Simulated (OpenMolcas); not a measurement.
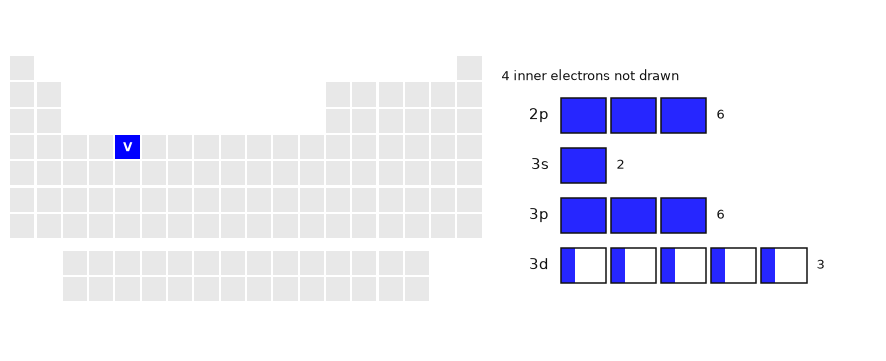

Fig. 1: Left, the place of vanadium in the periodic table; right, the outer shells of the leading configuration of the lowest level: a box for each of the 2l + 1 orbitals, shaded by the share of the shell that is filled, with the electron count at the right.

**Run report: V²⁺, multiconfigurational calculation (part 1 of 2)**

- system: V²⁺, among 6 point charges of −1.5 e at 2.04 Å, trigonal antiprism (D3d), axial distortion 1.06, whose field is part of the energies.
- method: state-averaged CASSCF, active space 3 electrons in the shell 3d, basis ANO-RCC-VDZP, DKH2 scalar Hamiltonian, spin-orbit coupling by RASSI with atomic mean-field integrals (OpenMolcas)

**Summary**

- outcome: converged
- energy of the lowest spin-free term: −952.12962 hartree
- energy of the lowest spin-orbit level: −952.12969 hartree
- largest spread among components of a term: 0.0 cm⁻¹
- hardware: 1 thread of Intel Xeon (Sapphire Rapids), 10 GiB of memory available, shared host
- wall time: 12 s

**Remarks**

Without dynamic correlation the splittings between terms come out too large, often by 20 to 50 %. Limits: point charges lack covalency, field too small at true ligand charges.

**Input**
```
&GATEWAY
Coord
1

V 0.0 0.0 0.0
Basis=ANO-RCC-VDZP
Group=XYZ
NoMove
AngMom=0.0 0.0 0.0
AMFI
XField
3 Angstrom 0
0.000000 1.730391 1.080439 -1.500000
1.498562 -0.865195 1.080439 -1.500000
1.498562 0.865195 -1.080439 -1.500000
&SEWARD
&RASSCF
FileOrb=start.orb
Symmetry=1
Spin=4
nActEl=3 0 0
Inactive=3 6
Ras2=5 0
CIRoot=10 10 1
SDav=10
CIMx=300
Iter=120 100
PrWF=0.3
OrbListing=Nothing
MaxOrb=0
SupSym
1
10 4 5 6 7 8 11 12 13 14 15
0
>>> COPY $Project.JobIph JOB001
&RASSCF
FileOrb=start.orb
Symmetry=1
Spin=2
nActEl=3 0 0
Inactive=3 6
Ras2=5 0
CIRoot=40 40 1
SDav=40
CIMx=300
Iter=120 100
PrWF=0.3
OrbListing=Nothing
MaxOrb=0
SupSym
1
10 4 5 6 7 8 11 12 13 14 15
0
>>> COPY $Project.JobIph JOB002
&RASSI
NrOfJobIphs=2 10 40
1 2 3 4 5 6 7 8 9 10
1 2 3 4 5 6 7 8 9 10 11 12 13 14 15 16 17 18 19 20 21 22 23 24 25 26 27
28 29 30 31 32 33 34 35 36 37 38 39 40
IphNames
JOB001
JOB002
EJob
SpinOrbit
DIPRint=1.0
SOCoupling=1000.0
Subsets=2
Property=9
'ANGMOM' 1 'ANGMOM' 2 'ANGMOM' 3 'MLTPL  1' 1 'MLTPL  1' 2 'MLTPL  1' 3
'AMFI' 1 'AMFI' 2 'AMFI' 3
SOProperty=3
'ANGMOM' 1 'ANGMOM' 2 'ANGMOM' 3
```

The file start.orb holds starting orbitals from an earlier step. A driver script formed the levels outside the program, from RASSI's spin-orbit matrix and the active-space energies, averaged over the components of each term or state.

Run as:
```bash
OMP_NUM_THREADS=1 MOLCAS_MEM=1689 MOLCAS_PROJECT=a pymolcas a.inp > a.log  # once for each step of the input, in one work folder
```

**The program's output (extracts)**
```
--- SEWARD ---
Basis set label: V.ANO-RCC...5S4P2D1F.

      Electronic valence basis set:
      ------------------
      Associated Effective Charge  23.000000 au
      Associated Actual Charge     23.000000 au
      Nuclear Model: Point charge

      Shell  nPrim  nBasis  Cartesian Spherical Contaminant
         s      21       5        X
         p      15       4        X
         d      10       2                 X
         f       6       1                 X
                  Relativistic Douglas-Kroll-Hess integrals:
                    - DKH order of Hamiltonian: 2
                    - DKH order of Properties : 0
                  Atomic mean-field integrals
--- RASSCF ---
Wave function specifications:
      -----------------------------

      Number of closed shell electrons          18
      Number of electrons in active shells       3
      Max number of holes in RAS1 space          0
      Max nr of electrons in RAS3 space          0
      Number of inactive orbitals                9
      Number of active orbitals                  5
      Number of secondary orbitals              20
      Spin quantum number                      1.5
      State symmetry                             1
Orbital specifications:
      -----------------------

      Symmetry species                           1   2
                                                ag  au
      Frozen orbitals                            0   0
      Inactive orbitals                          3   6
      Active orbitals                            5   0
      RAS1 orbitals                              0   0
      RAS2 orbitals                              5   0
      RAS3 orbitals                              0   0
      Secondary orbitals                         7  13
      Deleted orbitals                           0   0
      Number of basis functions                 15  19
      Number of CSFs                            10
      Number of root(s) required                10
      Iter CI   SX   CI       RASSCF       Energy    max ROT     max BLB   max BLB  Level Ln srch  Step   QN
          iter iter root      energy       change     param      element    value   shift minimum  type update
 Nr of preliminary CI iterations:   1
        1   1    7    0  -952.03573377    0.00E+00  -1.54E-01*   4  10 2 -1.27E-01*  0.00   0.00    SX    NO
        2   1    7    0  -952.06180838   -2.61E-02* -1.15E-01*   6  12 2  1.26E-01*  0.05   0.00    SX    NO
        3   1    6    0  -952.06648203   -4.67E-03*  9.00E-02    4  10 2 -8.53E-02*  0.00   0.00    SX    NO
        4   1    6    0  -952.07028721   -3.81E-03* -7.30E-02    6  12 2  7.10E-02*  0.02   0.00    SX    NO
        5   1    6    0  -952.07149565   -1.21E-03*  2.99E-02    4  10 2 -5.78E-02*  0.00   0.53    LS   YES
        6   1    5    0  -952.07571963   -4.22E-03* -5.99E-03    4  10 2 -4.61E-03*  0.00   1.14    QN   YES
        7   1    5    0  -952.07578959   -7.00E-05*  2.49E-04    6  12 2  7.11E-04*  0.00   0.95    QN   YES
        8   1    4    0  -952.07578994   -3.55E-07* -2.00E-05    6  12 2  6.12E-05   0.00   1.04    QN   YES
        9   1    3    0  -952.07578994   -3.18E-09  -3.46E-06    6   9 2 -3.80E-06   0.00   1.10    QN   YES
      Convergence after  9 iterations
       10   1    3    0  -952.07578994   -3.37E-11  -3.46E-06    4  10 2 -1.98E-07   0.00   1.10    QN   YES
      Natural orbitals and occupation numbers for root  1
      sym 1:   1.000000   0.998472   0.998472   0.001528   0.001528
      Natural orbitals and occupation numbers for root  2
      sym 1:   0.499998   0.500002   1.000000   0.499998   0.500002
      Natural orbitals and occupation numbers for root  3
      sym 1:   0.721675   0.278325   1.000000   0.278325   0.721675
::    RASSCF root number  1 Total energy:   -952.12962438
::    RASSCF root number  2 Total energy:   -952.10477143
::    RASSCF root number  3 Total energy:   -952.10022558
::    RASSCF root number  4 Total energy:   -952.10022558
::    RASSCF root number  5 Total energy:   -952.08185817
::    RASSCF root number  6 Total energy:   -952.08185817
::    RASSCF root number  7 Total energy:   -952.07679213
::    RASSCF root number  8 Total energy:   -952.04033054
::    RASSCF root number  9 Total energy:   -952.02110674
::    RASSCF root number 10 Total energy:   -952.02110671
--- RASSCF ---
Wave function specifications:
      -----------------------------

      Number of closed shell electrons          18
      Number of electrons in active shells       3
      Max number of holes in RAS1 space          0
      Max nr of electrons in RAS3 space          0
      Number of inactive orbitals                9
      Number of active orbitals                  5
      Number of secondary orbitals              20
      Spin quantum number                      0.5
      State symmetry                             1
Orbital specifications:
      -----------------------

      Symmetry species                           1   2
                                                ag  au
      Frozen orbitals                            0   0
      Inactive orbitals                          3   6
      Active orbitals                            5   0
      RAS1 orbitals                              0   0
      RAS2 orbitals                              5   0
      RAS3 orbitals                              0   0
      Secondary orbitals                         7  13
      Deleted orbitals                           0   0
      Number of basis functions                 15  19
      Number of CSFs                            40
      Number of root(s) required                40
      Iter CI   SX   CI       RASSCF       Energy    max ROT     max BLB   max BLB  Level Ln srch  Step   QN
          iter iter root      energy       change     param      element    value   shift minimum  type update
 Nr of preliminary CI iterations:   1
        1   1    6    0  -951.98179837    0.00E+00  -3.08E-02    4  11 1 -1.08E-02*  0.00   0.00    SX    NO
        2   1    6    0  -951.98240509   -6.07E-04*  2.14E-02    4  12 2 -2.54E-02*  0.00   0.00    SX    NO
        3   1    6    0  -951.98256874   -1.64E-04*  2.01E-02    4  12 2  1.93E-02*  0.00   0.00    SX    NO
        4   1    6    0  -951.98264904   -8.03E-05* -1.79E-02    4  12 2 -1.77E-02*  0.00   0.00    SX    NO
        5   1    6    0  -951.98274332   -9.43E-05* -8.03E-03    4  12 2  1.57E-02*  0.00   0.53    LS   YES
        6   1    5    0  -951.98304096   -2.98E-04*  2.32E-04    6  10 2  7.20E-04*  0.00   1.04    QN   YES
        7   1    4    0  -951.98304137   -4.08E-07* -4.63E-06    4  12 2  2.61E-05   0.00   1.02    QN   YES
        8   1    3    0  -951.98304137   -4.07E-10  -1.31E-06    6  10 2  1.66E-06   0.00   1.06    QN   YES
      Convergence after  8 iterations
        9   1    3    0  -951.98304137   -6.14E-12  -1.31E-06    5  11 2 -6.69E-08   0.00   1.06    QN   YES
      Natural orbitals and occupation numbers for root  1
      sym 1:   0.732698   1.250690   0.918932   0.029534   0.068146
      Natural orbitals and occupation numbers for root  2
      sym 1:   0.932518   1.246799   0.721776   0.072615   0.026291
      Natural orbitals and occupation numbers for root  3
      sym 1:   0.979328   0.979328   0.945678   0.047833   0.047833
::    RASSCF root number  1 Total energy:   -952.05782887
::    RASSCF root number  2 Total energy:   -952.05782886
::    RASSCF root number  3 Total energy:   -952.05557762
::    RASSCF root number  4 Total energy:   -952.05214929
::    RASSCF root number  5 Total energy:   -952.05214929
::    RASSCF root number  6 Total energy:   -952.03941267
::    RASSCF root number  7 Total energy:   -952.03669782
::    RASSCF root number  8 Total energy:   -952.03669781
::    RASSCF root number  9 Total energy:   -952.03046916
::    RASSCF root number 10 Total energy:   -952.02720395
::    RASSCF root number 11 Total energy:   -952.02681203
::    RASSCF root number 12 Total energy:   -952.02681202
::    RASSCF root number 13 Total energy:   -952.02158250
::    RASSCF root number 14 Total energy:   -952.02158250
::    RASSCF root number 15 Total energy:   -952.01859552
::    RASSCF root number 16 Total energy:   -952.01335237
::    RASSCF root number 17 Total energy:   -952.01335236
::    RASSCF root number 18 Total energy:   -952.00175473
::    RASSCF root number 19 Total energy:   -952.00175471
::    RASSCF root number 20 Total energy:   -951.99953957
::    RASSCF root number 21 Total energy:   -951.99907424
::    RASSCF root number 22 Total energy:   -951.98935440
::    RASSCF root number 23 Total energy:   -951.98935440
::    RASSCF root number 24 Total energy:   -951.98505240
::    RASSCF root number 25 Total energy:   -951.98505236
::    RASSCF root number 26 Total energy:   -951.98372792
::    RASSCF root number 27 Total energy:   -951.96626518
::    RASSCF root number 28 Total energy:   -951.96626516
::    RASSCF root number 29 Total energy:   -951.95358174
::    RASSCF root number 30 Total energy:   -951.94820844
```

(Continued in part 2.)
